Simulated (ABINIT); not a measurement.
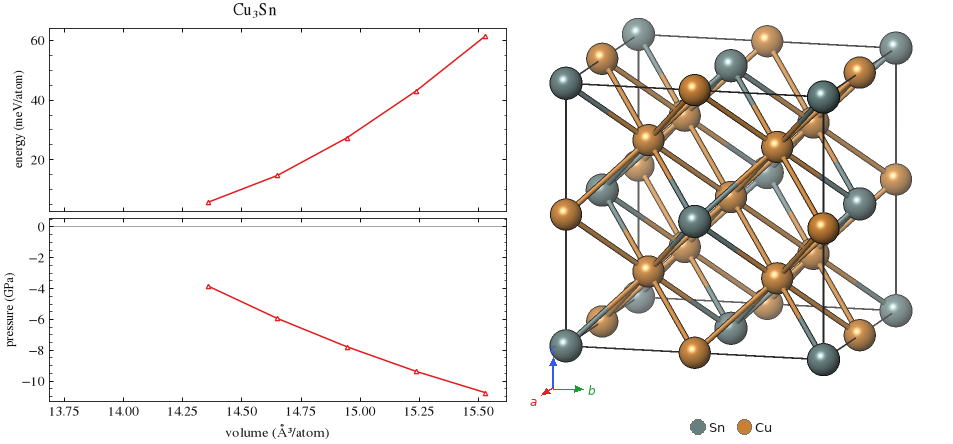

Plotted: energy and pressure against volume for Cu₃Sn, space group Fm-3m (No. 225). The conventional cell is drawn beside the plot.

Structure:
```cif
data_structure
_symmetry_space_group_name_H-M 'P 1'
_symmetry_Int_Tables_number 1
_cell_length_a 4.3601
_cell_length_b 4.3601
_cell_length_c 4.3601
_cell_angle_alpha 60.000
_cell_angle_beta 60.000
_cell_angle_gamma 60.000
_cell_volume 58.61
loop_
_atom_site_label
_atom_site_type_symbol
_atom_site_fract_x
_atom_site_fract_y
_atom_site_fract_z
_atom_site_occupancy
Sn1 Sn 0.00000 0.00000 0.00000 1
Cu1 Cu 0.25000 0.25000 0.25000 1
Cu2 Cu 0.75000 0.75000 0.75000 1
Cu3 Cu 0.50000 0.50000 0.50000 1
```

Computed with ABINIT 10.8.3: plane-wave DFT, no spin polarisation; energies at scaled volumes of the given cell, shape and fractions fixed, counted from the fit's minimum, third-order Birch-Murnaghan fit. Level: PBEsol.

```json
{"setting": "k mesh", "value": "8×8×8"}
{"setting": "occupations", "value": "Fermi–Dirac"}
{"setting": "smearing width", "value": "0.05 eV"}
{"setting": "potentials", "value": "PseudoDojo NC SR PBEsol v0.4.1 standard"}
{"setting": "wave cutoff", "value": "1252 eV"}
```

The points at volume 13.77 Å³/atom and 14.07 Å³/atom are left out of the plot. What values does the calculation give there?

| volume (Å³/atom) | energy (meV/atom) | pressure (GPa) |
| --- | --- | --- |
| 13.77 | 0.52 | 1.24 |
| 14.07 | 0.74 | −1.48 |

Note: pressures at fixed basis lie under the slope of the energies.

Run time: the PBEsol equation of state behind this (4 atoms in its input) took 16 min of wall time on 4 MPI ranks of Arm Neoverse V1. Launch command: `mpirun --bind-to none -np 4 abinit run.abi > log 2>&1`. The host was shared with other jobs, which can slow a run.
